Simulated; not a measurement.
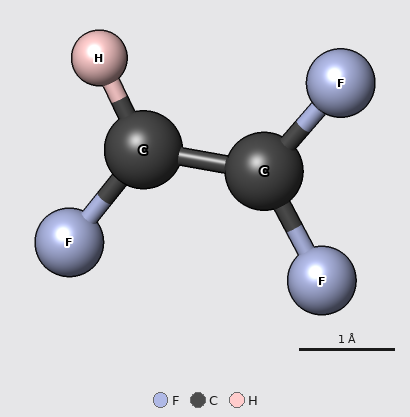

Fig. 1: The structure (ball-and-stick view, seen at a tilt). Bond lengths as drawn: C–C 1.32 Å, C–F 1.31 to 1.33 Å and C–H 1.08 Å.

## Single-point calculation of C$_{2}$HF$_{3}$

The run: single-point calculation of C$_{2}$HF$_{3}$. Method and program: RKS wB97M-V/def2-SVP.

The geometry comes from this level: PBE0-D4/def2-TZVP.

**The input**
```yaml
crystal:
  periodic: [false, false, false]
  atoms:
    - {symbol: F, position_ang: [-0.886015, -0.775584, 1.311859]}
    - {symbol: C, position_ang: [-0.353344, 0.181577, 0.553560]}
    - {symbol: C, position_ang: [0.342718, -0.121330, -0.526578]}
    - {symbol: F, position_ang: [0.577847, -1.334065, -0.955275]}
    - {symbol: F, position_ang: [0.885479, 0.786954, -1.303108]}
    - {symbol: H, position_ang: [-0.524588, 1.198448, 0.873443]}
basis:
  gaussian: {orbitals: def2-SVP}
hamiltonian: {xc: {name: wB97M-V}}
output: {orbitals: {seedname: orbitals}}
```

**Log**
```
Functional definition: wB97M-V
  name "wB97M-V"
  cite "Mardirossian & Head-Gordon, J. Chem. Phys. 144, 214110 (2016) doi:10.1063/1.4952647"
  cite "Becke, J. Chem. Phys. 107, 8554 (1997) doi:10.1063/1.475007"
  cite "Vydrov & Van Voorhis, J. Chem. Phys. 133, 244103 (2010) doi:10.1063/1.3521275"
  # Of w^i u^j: cxij and so on, Table III.
  parameter omega = 0.3/bohr
  parameter cx = 0.15
  parameter cx01 = 1.007
  parameter cx10 = 0.259
  parameter css00 = 0.443
  parameter css04 = -1.437
  parameter css10 = -4.535
  parameter css20 = -3.390
  parameter css43 = 4.278
  parameter cos00 = 1.000
  parameter cos10 = 1.358
  parameter cos20 = 2.924
  parameter cos21 = -8.812
  parameter cos60 = -1.390
  parameter cos61 = 9.142
  parameter b = 6.0
  parameter c = 0.01
  gx(w, u) = 1 - cx + cx01*u + cx10*w
  gss(w, u) = css00 + css04*u^4 + css10*w + css20*w^2 + css43*w^4*u^3
  gos(w, u) = cos00 + cos10*w + (cos20 + cos21*u)*w^2 + (cos60 + cos61*u)*w^6
  exchange = spin_sum(e_x_unif_sr(omega)*gx(b97_w, b97_u_x)) + cx*exact_x_sr(omega) + exact_x_lr(omega)
  correlation = spin_sum(e_c_pw_mod_same_spin*gss(b97_w, b97_u_same))
      + integral(e_c_pw_mod_opposite_spin*gos(b97_w_opposite, b97_u_opposite)) + vv10(b, c)
818 factors; their error is unknown
146 factors; integrals over basis functions are off by at most 6.8e-6 eV
mean field evaluation 1: about -10226.8824 eV, gradient 3.1e1 eV
mean field evaluation 2: about -10227.3761 eV, gradient 2.9e1 eV
mean field evaluation 4: about -10228.6397 eV, gradient 9.1e-1 eV
mean field evaluation 8: about -10228.6216 eV, gradient 4.5e-2 eV
mean field -10228.62162428 eV, -375.8949114835 hartree, gradient 1.8e-5 eV, S^2 0.000000; 0 other end points of the search recorded, 0 dependent functions left out
reference -10228.62164444 eV, -375.8949122246 hartree; 20, 20 occupied and 55, 55 virtual orbitals, 818 factors
Total energy: -10228.62164444 eV, -375.8949122246 hartree
```

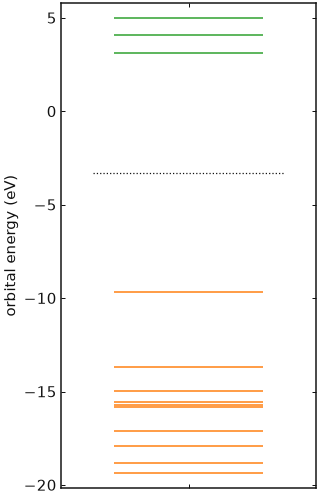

Fig. 2: Orbital energies near the frontier; the dotted line parts filled from empty levels, and levels within 0.02 eV of each other stand side by side. Highest filled −9.69 eV, lowest empty 3.12 eV, 12.81 eV apart.

**Results in brief**

| quantity | value |
| --- | --- |
| outcome | converged |
| total energy | −10228.6216 eV |
| SCF solution under orbital rotations | stable |
| HOMO | −9.69 eV |
| LUMO | 3.12 eV |
| hardware | 2 CPU threads, shared host |
| wall time | 1.7 s (CPU time 3.1 s) |
| peak memory | 0.2 GiB |
